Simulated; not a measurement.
# Y2C: other elements on the same sites, part 2 of 3

Aim: put other elements on the sites of Y2C (C → Ge), relax each crystal within the symmetry of the start, and see how size, gap and stability follow.

DFT r2SCAN, scalar-relativistic, plane waves, PAW. Earlier steps stand in the parts before.

## Step 6: Rough relaxation on the coarse mesh (Y2Ge)

input.yaml reads:

```yaml
crystal:
  lattice:
    - [1.9278476108, 1.113043337, 6.5358895293]
    - [-1.9278476108, 1.113043337, 6.5358895293]
    - [0.0, -2.2260866741, 6.5358895293]
  atoms:
    - { symbol: "Y", position: [0.7399162936, 0.7399162936, 0.7399162936] }
    - { symbol: "Y", position: [0.2600837064, 0.2600837064, 0.2600837064] }
    - { symbol: Ge, position: [0.0, 0.0, 0.0] }
basis:
  ecutwfc: 500
kpoints:
  mp_grid: { grid: [6, 6, 6] }
hamiltonian:
  xc: r2scan
scf:
  occupations: { method: gaussian, width: 0.1 }
output:
  forces: true
  stress: true
  eigenvalues: true
relax:
  adjacent_minimum: "off"
  f_tol: 0.05
  max_steps: 60
  cell: { stress_tol: 0.5 }
```

The program printed:

```text
Warning: RAYON_NUM_THREADS=1 ignored (pool sized by the plan → 1); use --threads N
basis.fft_grid_basis auto: the FFT boxes are laid along the combinations [[1, 0, -1], [0, 1, -1], [0, 0, 1]] of the cell's own vectors, 3.856, 3.856 and 6.905 Å long. The dense box has 30×30×54 points. Along the cell's own vectors, as sized, it would have 54×54×54, 3.24 times as many. Of the 12 symmetry operations that the crystal satisfies within crystal.symmetry.tolerance (time reversal apart; of a slab, those that keep its plane) the dense box along the cell's own vectors carries 12, and the one as laid loses 8 of those. basis.fft_grid_basis: typed keeps the cell's own vectors: state it where this run's energies or levels are differenced outside the engine with another run's, or held beside a run that keeps those vectors.
Engine: dft, x86_64-unknown-linux-gnu
Pseudopotentials: kind: paw
Pseudopotential: Y, paw, valence charge 11, recommended cutoff 500 eV (meta_gga), Y.paw
Pseudopotential: Ge, paw, valence charge 14, recommended cutoff 500 eV (meta_gga), Ge.paw
Functional definition: r2SCAN
  parameter k0 = 0.174
  parameter k1 = 0.065
  parameter a1 = 4.9479
  exchange = r2scan_x(k0 = k0, k1 = k1, a1 = a1)
  correlation = r2scan_c
Crystal: 3 atoms, lattice volume = 84.147 Å³
Basis set: ecut = 500 eV, 2117 PW (Γ), FFT grids on a1−a3, a2−a3, a3, exchange–correlation on 120×120×216 points (64 copies of the dense FFT grid, shifted against one another)
Bands: 22, of which v1, the nominal top of the filled ones, is band 18 counted from 1 (17 counted from 0)
Symmetry: 12 space group operations
Space group: R-3m (ITA 166), of the structure as read, at distance tolerance 4.4e-5 Å
k-points: 32 of 216
Non-local potential: Y, projectors of the file, l = 0: 3, l = 1: 2, l = 2: 2, l = 3: 1
Non-local potential: Ge, projectors of the file, l = 0: 2, l = 1: 2, l = 2: 3, l = 3: 1
PAW form: soft (Blöchl's): semilocal exchange-correlation on the pseudo side does not see the compensation charge
PAW frozen core: Y, regenerated for the run's functional (the file was generated under x = pbe(κ = 0.804, μ = 0.2195149727645171), c = pbe(β = 0.06672455060314922))
PAW frozen core: Ge, regenerated for the run's functional (the file was generated under x = pbe(κ = 0.804, μ = 0.2195149727645171), c = pbe(β = 0.06672455060314922))
PAW one-centre angular grid: Y, 590 points (default); XC on 160 Gauss nodes
PAW one-centre angular grid: Ge, 590 points (default); XC on 160 Gauss nodes
Initial density: superposition of atomic densities (neutral atoms: chi_scale 0, normalization atom), corrected by the library's trained network
Initial wavefunctions: pseudopotential atomic-orbital guess
Functional: x = r2scan, c = r2scan; τ floored in thin density (d = 2e-4 eV/Å³)
SCF iter   1: F=—  HF=-12023.076347 eV  |F-HF|=—  |Δ(HF+E_count)|=         —  Δρ=6.80e-3  dr2=6.17e-2  dr2_τ=2.71e-2  ethr=1.77e-3  ⟨swp⟩=5.5  Hψ=3011  notcnv=0
preconditioner: auto → Kerker (q_TF=auto, 2.368 Å⁻¹)  [metal: Δε(μ)=0.015 eV  Ē_g=4.984 eV  σ=0.100 eV  W_gap=0.08  n_scr=22 (ndim 8)  ℏωp=12.8 eV  f_vac=0.000  D(μ)=3.02/eV (n_scr^D=28)]
SCF iter   2: F=—  HF=-12023.164396 eV  |F-HF|=—  |Δ(HF+E_count)|=   8.80e-2  Δρ=4.40e-3  dr2=2.52e-2  dr2_τ=3.09e-4  ethr=1.71e-4  ⟨swp⟩=2.0  Hψ=1600  notcnv=0
SCF iter   3: F=—  HF=-12023.163542 eV  |F-HF|=—  |Δ(HF+E_count)|=   8.54e-4  Δρ=1.99e-3  dr2=6.17e-3  dr2_τ=1.38e-4  ethr=7.01e-5  ⟨swp⟩=2.8  Hψ=1159  notcnv=0
SCF iter   4: F=—  HF=-12023.163222 eV  |F-HF|=—  |Δ(HF+E_count)|=   3.21e-4  Δρ=6.16e-4  dr2=1.13e-3  dr2_τ=1.52e-5  ethr=1.72e-5  ⟨swp⟩=2.1  Hψ=1200  notcnv=0
SCF iter   5: F=—  HF=-12023.163113 eV  |F-HF|=—  |Δ(HF+E_count)|=   1.09e-4  Δρ=2.97e-4  dr2=2.26e-4  dr2_τ=3.46e-6  ethr=3.14e-6  ⟨swp⟩=2.1  Hψ=811  notcnv=0
SCF iter   6: F=—  HF=-12023.163114 eV  |F-HF|=—  |Δ(HF+E_count)|=   1.29e-6  Δρ=6.74e-5  dr2=1.21e-5  dr2_τ=1.21e-7  ethr=6.28e-7  ⟨swp⟩=2.0  Hψ=802  notcnv=0
SCF iter   7: F=—  HF=-12023.163114 eV  |F-HF|=—  |Δ(HF+E_count)|=   1.03e-8  Δρ=1.78e-5  dr2=6.29e-7  dr2_τ=1.53e-8  ethr=3.35e-8  ⟨swp⟩=2.6  Hψ=1060  notcnv=0
SCF iter   8: F=—  HF=-12023.163114 eV  |F-HF|=—  |Δ(HF+E_count)|=   7.89e-8  Δρ=6.85e-6  dr2=1.09e-7  dr2_τ=1.48e-9  ethr=2.78e-10  ⟨swp⟩=5.4  Hψ=2996  notcnv=0
SCF iter   9: F=-12023.163114 eV  HF=-12023.163114 eV  |F-HF|=3.02e-10  |Δ(HF+E_count)|=   1.34e-8  Δρ=1.61e-6  dr2=4.47e-9  dr2_τ=5.13e-11  ethr=2.78e-10  ⟨swp⟩=4.1  Hψ=2194  notcnv=0
SCF 1 converged in 9 iterations: F = -12023.163114 eV  dr2 = 4.47e-9
relax step   1: F+E_penalty+E_count = -12023.16311403 eV  Δ(F+E_penalty+E_count) = +0.000e0 eV  max|allowed force component| = 2.779e0 eV/Å  Δτ_max = 0.0000 Å  P = +14.449 GPa  Ω = 84.147 Å³  (9 SCF iters, dr2 threshold 1.00e-7 eV, accepted)
Crystal: 3 atoms, lattice volume = 90.544 Å³
Basis set: ecut = 500 eV, 2311 PW (Γ), FFT grids on a1−a3, a2−a3, a3, exchange–correlation on 120×120×216 points (64 copies of the dense FFT grid, shifted against one another)
Initial density: handed on by an earlier stage of this run
Initial wavefunctions: those handed on with the density
SCF iter   1: F=—  HF=-12023.635773 eV  |F-HF|=—  |Δ(HF+E_count)|=         —  Δρ=2.11e-2  dr2=2.60e0  dr2_τ=3.65e0  ethr=3.10e-3  ⟨swp⟩=8.0  Hψ=3501  notcnv=0
preconditioner: auto → Kerker (q_TF=auto, 2.340 Å⁻¹)  [metal: Δε(μ)=0.031 eV  Ē_g=4.234 eV  σ=0.100 eV  W_gap=0.17  n_scr=22 (ndim 8)  ℏωp=12.3 eV  f_vac=0.000  D(μ)=6.42/eV (n_scr^D=60)]
SCF iter   2: F=—  HF=-12023.992540 eV  |F-HF|=—  |Δ(HF+E_count)|=   3.57e-1  Δρ=9.57e-3  dr2=3.11e-1  dr2_τ=4.84e-3  ethr=3.10e-3  ⟨swp⟩=2.6  Hψ=1236  notcnv=0
SCF iter   3: F=—  HF=-12023.967541 eV  |F-HF|=—  |Δ(HF+E_count)|=   2.50e-2  Δρ=4.10e-3  dr2=1.09e-1  dr2_τ=8.54e-4  ethr=8.63e-4  ⟨swp⟩=2.0  Hψ=889  notcnv=0
SCF iter   4: F=—  HF=-12023.951788 eV  |F-HF|=—  |Δ(HF+E_count)|=   1.58e-2  Δρ=1.71e-3  dr2=1.57e-2  dr2_τ=1.15e-4  ethr=3.01e-4  ⟨swp⟩=1.6  Hψ=784  notcnv=0
SCF iter   5: F=—  HF=-12023.949756 eV  |F-HF|=—  |Δ(HF+E_count)|=   2.03e-3  Δρ=1.08e-3  dr2=2.62e-3  dr2_τ=2.68e-5  ethr=4.35e-5  ⟨swp⟩=2.1  Hψ=1139  notcnv=0
SCF iter   6: F=—  HF=-12023.949670 eV  |F-HF|=—  |Δ(HF+E_count)|=   8.69e-5  Δρ=2.78e-4  dr2=1.71e-4  dr2_τ=3.81e-6  ethr=7.28e-6  ⟨swp⟩=3.0  Hψ=1229  notcnv=0
SCF iter   7: F=—  HF=-12023.949729 eV  |F-HF|=—  |Δ(HF+E_count)|=   5.93e-5  Δρ=7.58e-5  dr2=8.77e-6  dr2_τ=1.04e-6  ethr=4.75e-7  ⟨swp⟩=2.8  Hψ=1166  notcnv=0
SCF iter   8: F=—  HF=-12023.949734 eV  |F-HF|=—  |Δ(HF+E_count)|=   5.54e-6  Δρ=3.29e-5  dr2=3.16e-6  dr2_τ=3.42e-8  ethr=2.44e-8  ⟨swp⟩=2.0  Hψ=868  notcnv=0
SCF iter   9: F=—  HF=-12023.949735 eV  |F-HF|=—  |Δ(HF+E_count)|=   9.03e-7  Δρ=1.55e-5  dr2=1.15e-6  dr2_τ=4.47e-9  ethr=8.77e-9  ⟨swp⟩=2.0  Hψ=866  notcnv=0
SCF iter  10: F=-12023.949735 eV  HF=-12023.949735 eV  |F-HF|=9.09e-9  |Δ(HF+E_count)|=   1.24e-7  Δρ=3.54e-6  dr2=1.90e-8  dr2_τ=3.01e-10  ethr=8.33e-10  ⟨swp⟩=3.6  Hψ=2705  notcnv=0
the search or the solves at the SCF's close seem to have found levels that the self-consistency loop had missed (the run counts 1). By its estimate they hold under 1e-12 electrons; where the run keeps them, the occupations were computed again with them
SCF 2 converged in 10 iterations: F = -12023.949735 eV  dr2 = 1.90e-8
relax step   2: F+E_penalty+E_count = -12023.94973521 eV  Δ(F+E_penalty+E_count) = -7.866e-1 eV  max|allowed force component| = 7.689e-2 eV/Å  Δτ_max = 0.1949 Å  P = +1.414 GPa  Ω = 90.544 Å³  energy of the carried Pulay correction = -1.457e-3 eV  (10 SCF iters, dr2 threshold 3.00e-7 eV, accepted)
Crystal: 3 atoms, lattice volume = 94.110 Å³
Basis set: ecut = 500 eV, 2429 PW (Γ), FFT grids on a1−a3, a2−a3, a3, exchange–correlation on 120×120×216 points (64 copies of the dense FFT grid, shifted against one another)
iter 1 solved again at ethr=6.97e-5 eV; its pass at ethr=3.10e-3 eV (dr2=2.51e-2 eV) is discarded
SCF iter   1: F=—  HF=-12023.888651 eV  |F-HF|=—  |Δ(HF+E_count)|=         —  Δρ=4.39e-3  dr2=2.53e-2  dr2_τ=1.75e-1  ethr=6.97e-5  ⟨swp⟩=1.3  Hψ=4898  notcnv=0
preconditioner: auto → Kerker (q_TF=auto, 2.325 Å⁻¹)  [metal: Δε(μ)=0.013 eV  Ē_g=4.584 eV  σ=0.100 eV  W_gap=0.07  n_scr=22 (ndim 8)  ℏωp=12.1 eV  f_vac=0.000  D(μ)=1.52/eV (n_scr^D=2)]
SCF iter   2: F=—  HF=-12024.052337 eV  |F-HF|=—  |Δ(HF+E_count)|=   1.64e-1  Δρ=2.70e-3  dr2=9.77e-3  dr2_τ=1.93e-4  ethr=6.97e-5  ⟨swp⟩=2.0  Hψ=1408  notcnv=0
SCF iter   3: F=—  HF=-12024.051938 eV  |F-HF|=—  |Δ(HF+E_count)|=   3.99e-4  Δρ=7.42e-4  dr2=5.52e-4  dr2_τ=1.49e-4  ethr=2.71e-5  ⟨swp⟩=2.9  Hψ=1197  notcnv=0
SCF iter   4: F=—  HF=-12024.052289 eV  |F-HF|=—  |Δ(HF+E_count)|=   3.51e-4  Δρ=3.31e-4  dr2=9.76e-5  dr2_τ=7.32e-6  ethr=1.53e-6  ⟨swp⟩=2.0  Hψ=1218  notcnv=0
SCF iter   5: F=—  HF=-12024.052350 eV  |F-HF|=—  |Δ(HF+E_count)|=   6.18e-5  Δρ=1.39e-4  dr2=3.01e-5  dr2_τ=1.92e-6  ethr=2.71e-7  ⟨swp⟩=2.0  Hψ=1218  notcnv=0
SCF iter   6: F=—  HF=-12024.052368 eV  |F-HF|=—  |Δ(HF+E_count)|=   1.82e-5  Δρ=6.30e-5  dr2=7.30e-6  dr2_τ=2.41e-7  ethr=8.37e-8  ⟨swp⟩=2.0  Hψ=1219  notcnv=0
SCF iter   7: F=—  HF=-12024.052372 eV  |F-HF|=—  |Δ(HF+E_count)|=   3.37e-6  Δρ=2.65e-5  dr2=1.04e-6  dr2_τ=4.64e-8  ethr=2.03e-8  ⟨swp⟩=3.0  Hψ=1235  notcnv=0
SCF iter   8: F=-12024.052372 eV  HF=-12024.052372 eV  |F-HF|=3.75e-8  |Δ(HF+E_count)|=   2.43e-7  Δρ=9.48e-6  dr2=1.03e-7  dr2_τ=9.87e-9  ethr=8.33e-10  ⟨swp⟩=5.8  Hψ=2943  notcnv=0
SCF 3 converged in 8 iterations: F = -12024.052372 eV  dr2 = 1.03e-7
relax step   3: F+E_penalty+E_count = -12024.05237214 eV  Δ(F+E_penalty+E_count) = -1.026e-1 eV  max|allowed force component| = 1.927e-1 eV/Å  Δτ_max = 0.0311 Å  P = -0.126 GPa  Ω = 94.110 Å³  energy of the carried Pulay correction = -2.224e-3 eV  (8 SCF iters, dr2 threshold 3.00e-7 eV, accepted)
[... 14 lines left out ...]
relax step   4: F+E_penalty+E_count = -12024.06391472 eV  Δ(F+E_penalty+E_count) = -1.154e-2 eV  max|allowed force component| = 1.819e-2 eV/Å  Δτ_max = 0.0744 Å  P = +0.926 GPa  Ω = 89.818 Å³  energy of the carried Pulay correction = -1.297e-3 eV  (8 SCF iters, dr2 threshold 3.00e-7 eV, accepted)
[... 11 lines left out ...]
relax step   5: F+E_penalty+E_count = -12024.06719722 eV  Δ(F+E_penalty+E_count) = -3.282e-3 eV  max|allowed force component| = 3.784e-2 eV/Å  Δτ_max = 0.0111 Å  P = -0.295 GPa  Ω = 92.015 Å³  energy of the carried Pulay correction = -1.777e-3 eV  (6 SCF iters, dr2 threshold 3.00e-7 eV, accepted)
[... 11 lines left out ...]
relax step   6: F+E_penalty+E_count = -12024.07005470 eV  Δ(F+E_penalty+E_count) = -2.857e-3 eV  max|allowed force component| = 2.410e-3 eV/Å  Δτ_max = 0.0102 Å  P = +0.013 GPa  Ω = 91.913 Å³  energy of the carried Pulay correction = -1.755e-3 eV  (6 SCF iters, dr2 threshold 3.00e-7 eV, accepted)
Basis set: ecut = 500 eV, 2333 PW (Γ), FFT grids on a1−a3, a2−a3, a3, exchange–correlation on 128×128×200 points (64 copies of the dense FFT grid, shifted against one another)
Initial wavefunctions: pseudopotential atomic-orbital guess (no wavefunctions were taken with the density)
iter 1 solved again at ethr=4.36e-8 eV; its pass at ethr=3.10e-3 eV (dr2=1.57e-5 eV) is discarded
SCF iter   1: F=—  HF=-12024.071215 eV  |F-HF|=—  |Δ(HF+E_count)|=         —  Δρ=4.08e-4  dr2=7.41e-6  dr2_τ=3.30e-5  ethr=4.36e-8  ⟨swp⟩=3.5  Hψ=4891  notcnv=0
preconditioner: auto → Resta (q_TF=auto, 2.334 Å⁻¹)  ε∞=8.3  [insulator: Δε(μ)=0.162 eV  Ē_g=4.538 eV  σ=0.100 eV  W_gap=0.55  n_scr=22 (ndim 8)  ℏωp=12.2 eV  f_vac=0.000  D(μ)=1.01/eV (n_scr^D=2)  ε∞_Penn≈8.3]
SCF iter   2: F=—  HF=-12024.071836 eV  |F-HF|=—  |Δ(HF+E_count)|=   6.20e-4  Δρ=2.10e-4  dr2=2.40e-6  dr2_τ=7.72e-6  ethr=2.06e-8  ⟨swp⟩=2.0  Hψ=1222  notcnv=0
SCF iter   3: F=—  HF=-12024.072117 eV  |F-HF|=—  |Δ(HF+E_count)|=   2.81e-4  Δρ=3.34e-5  dr2=1.09e-7  dr2_τ=1.82e-7  ethr=6.68e-9  ⟨swp⟩=2.0  Hψ=1223  notcnv=0
SCF iter   4: F=—  HF=-12024.072124 eV  |F-HF|=—  |Δ(HF+E_count)|=   6.57e-6  Δρ=6.52e-6  dr2=2.52e-8  dr2_τ=3.92e-9  ethr=3.02e-10  ⟨swp⟩=2.0  Hψ=1287  notcnv=0
SCF iter   5: F=—  HF=-12024.072124 eV  |F-HF|=—  |Δ(HF+E_count)|=   1.81e-7  Δρ=1.48e-6  dr2=3.58e-9  dr2_τ=1.15e-10  ethr=7.00e-11  ⟨swp⟩=2.2  Hψ=1167  notcnv=0
SCF iter   6: F=-12024.072124 eV  HF=-12024.072124 eV  |F-HF|=4.91e-10  |Δ(HF+E_count)|=   4.57e-9  Δρ=4.65e-7  dr2=2.69e-10  dr2_τ=1.06e-11  ethr=8.33e-12  ⟨swp⟩=4.0  Hψ=2152  notcnv=0
SCF 7 converged in 6 iterations: F = -12024.072124 eV  dr2 = 2.69e-10
relax step   7: F+E_penalty+E_count = -12024.07212392 eV  Δ(F+E_penalty+E_count) = -2.069e-3 eV  max|allowed force component| = 2.238e-3 eV/Å  Δτ_max = 0.0000 Å  P = +0.012 GPa  Ω = 91.913 Å³  stress off target by 1.25e-2 GPa  SCF on the basis re-selected at this cell (its energy is not comparable with the rows above)  (6 SCF iters)
basis re-selected at this cell: Δ(F+E_penalty+E_count) = -2.069e-3 eV, ΔP = -0.000 GPa vs the last step (what re-selecting the basis moved, of the pressure what is left beyond the Pulay correction that the steps carried, after the strain that the cell walked since its last selection, with what the two solves' SCF thresholds leave and, on support functions, any second-order correction that the steps lacked; it is no measure of the basis error at this ecutwfc). The dense FFT grid was sized anew with the basis: this SCF ran on 32×32×50 points, the steps before it on 30×30×54, so part of this shift can come from that change (see relax.cell in the input reference). This SCF's stress stands 1.25e-2 GPa from its target on what of the cell is left free (relax.cell.stress_tol is 5.00e-1 GPa) and its largest allowed force component is 2.24e-3 eV/Å (relax.f_tol is 5.00e-2 eV/Å): within both
SCF converged after 6 iterations
Free energy (F): -12024.072124 eV
Harris-Foulkes:  -12024.072124 eV  (|F-HF|=4.91e-10)
Internal energy: -12024.067089 eV  (E = F + TS)
E sigma→0 (E₀):  -12024.069606 eV
Entropy (-TS):   -0.005035 eV (-1.678 meV/atom)
Fermi energy:    8.345442 eV
--- Per-component energies (eV) ---
  E_band       = -423.942203
  E_kinetic    = 719.178634
  E_local      = -4196.476353  (includes V_loc(G=0)·N_el)
  E_nonlocal   = 517.883541
  E_hartree    = 1721.069449
  E_xc         = -405.122658
  E_vxc        = -511.668049  (∫ρ·V_xc dr)
  E_paw        = -7716.204495  (= ΣΔE_a)
  E_vpaw       = -422.999931  (= ΣTr[D̂ρ^β])
  E_aug_tail   = 0.000021  (compensation charges beyond the density's cutoff)
  E_vtau       = 28.001055  (kinetic-family band-sum trace: ∫τ·v_τ [+ j·A + Jᵃ·Aᵃ] dr)
  E_ewald      = -2663.001557
  E_core_change = -1.393673  (= ΣΔE_core)
  E_smearing   = -0.005035  (= −TS)
  E_closure    = 0.000000  (closes the sum)
  Σ components = -12024.072124   (vs F -12024.072124, Δ=0.00e0)
--- Forces (eV/Å), atoms counted from 1 ---
  atom   1  Y     -0.00000000    -0.00000000     0.00223798
  atom   2  Y      0.00000000     0.00000000    -0.00223798
  atom   3  Ge    -0.00000000    -0.00000000     0.00000000
  max |Σ_I F_I| component: 4.63e-18 eV/Å
--- Stress (GPa, compression-positive) ---
        0.012272       0.000000      -0.000000
        0.000000       0.012272      -0.000000
       -0.000000      -0.000000       0.012475
  P = ⅓ Tr σ = 0.0123 GPa (0.123 kbar)
--- Band table (eV; the first three rows and the last of 32) ---
  k-point 0: bands = ["-35.9449", "-35.9216", "-15.5090", "-15.5090", "-15.4701", "-15.2877", "-15.2877", "-15.2505", "-15.1758", "-15.1758", "-15.1526", "-15.0168", "-15.0168", "-0.4026", "5.4746", "6.7897", "7.6640", "7.6640", "9.9021", "9.9021", "10.6849", "11.3047"]
  k-point 1: bands = ["-35.9415", "-35.9214", "-15.5081", "-15.5074", "-15.4404", "-15.3061", "-15.2955", "-15.2557", "-15.2019", "-15.1780", "-15.1762", "-15.0233", "-15.0233", "-0.1808", "5.7617", "6.3958", "7.6925", "7.7173", "9.5157", "10.0991", "10.4765", "10.9138"]
  k-point 2: bands = ["-35.9337", "-35.9222", "-15.5080", "-15.5079", "-15.3668", "-15.3564", "-15.2927", "-15.2695", "-15.2537", "-15.2114", "-15.1972", "-15.0480", "-15.0305", "0.2902", "5.7770", "6.4719", "7.6827", "7.6958", "8.8185", "9.5882", "10.5670", "11.3095"]
  k-point 31: bands = ["-35.9338", "-35.9327", "-15.5005", "-15.5005", "-15.3981", "-15.2876", "-15.2876", "-15.2746", "-15.2052", "-15.1986", "-15.1986", "-15.0027", "-15.0027", "-0.2402", "4.4653", "7.8651", "7.8651", "8.8935", "9.1856", "10.2082", "10.2082", "11.0982"]
--- Relaxed structure (6 steps of the walk, 6 accepted, 1 SCFs on fresh bases) ---
  F+E_penalty+E_count = -12024.07212392 eV   max|allowed force component| = 2.238e-3 eV/Å   (the final SCF, on the basis selected at the relaxed cell)
  cell:  # Å, volume = 91.9129 Å³
    - [2.070536810832865, 1.1954249850856022, 6.188995496218974]
    - [-2.070536810832865, 1.1954249850856022, 6.188995496218974]
    - [5.064775850157079e-18, -2.390849970218551, 6.188995496209829]
  atoms:
    - { symbol: Y, position: [0.7509769522854228, 0.7509769522854228, 0.7509769522854228] }
    - { symbol: Y, position: [0.24902304771457723, 0.24902304771457723, 0.24902304771457726] }
    - { symbol: Ge, position: [-4.718489858757037e-19, -4.718489858757055e-19, -4.718489858688864e-19] }
```

Run time: 39 s. Hardware: 1 thread of an x86-64 CPU, shared host; peak memory 0.7 GiB.

Relaxation path:

```
step  E - E(step 1) (eV/cell)  largest force component (eV/Å)  pressure (GPa)  volume (Å³)
   1                   0.0000                          2.7787           14.45        84.15
   2                  -0.7866                          0.0769            1.41        90.54
   3                  -0.8893                          0.1927           -0.13        94.11
   4                  -0.9008                          0.0182            0.93        89.82
   5                  -0.9041                          0.0378           -0.30        92.01
   6                  -0.9069                          0.0024            0.01        91.91
   7                  -0.9090                          0.0022            0.01        91.91
```

Step 1 is the start. Step 7 repeats the geometry before it on a plane-wave basis chosen anew for that cell, so its energy need not be comparable with the rows above.

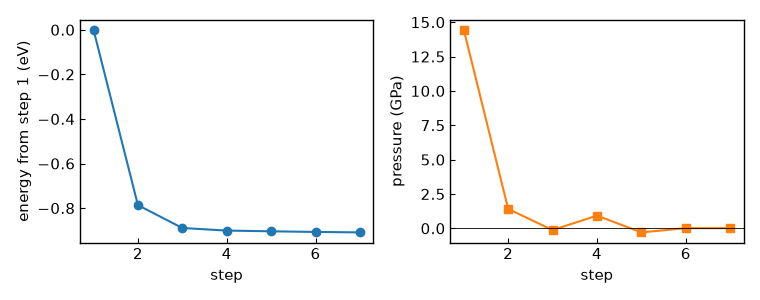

Energy and pressure along the relaxation.

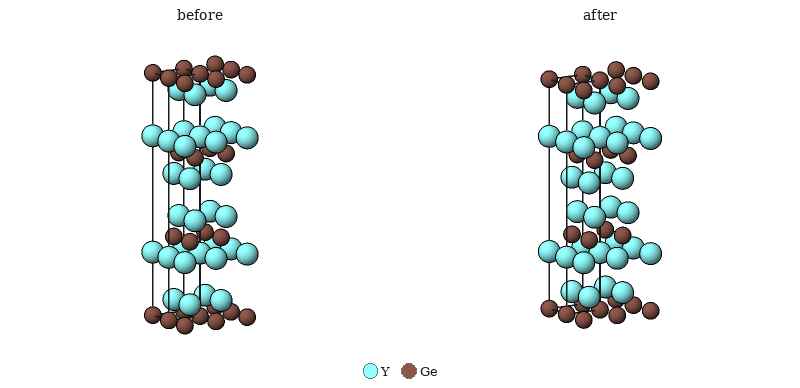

The structure before (left) and after (right) the relaxation, drawn at the same scale.

Lengths and angles in the start's conventional setting:

|  | before | after | change |
| --- | --- | --- | --- |
| a (Å) | 3.856 | 4.141 | +7.4 % |
| b (Å) | 3.856 | 4.141 | +7.4 % |
| c (Å) | 19.608 | 18.567 | -5.3 % |
| volume (Å³/atom) | 28.05 | 30.64 | +9.2 % |
| shortest distance (Å) | 2.649 | 2.858 | +7.9 % |
| space group (0.01 Å) | R-3m | R-3m | same |

The run keeps the 12 symmetry operations of the start, so it could not have lowered the symmetry.

(Part 2 of 3 ends here.)
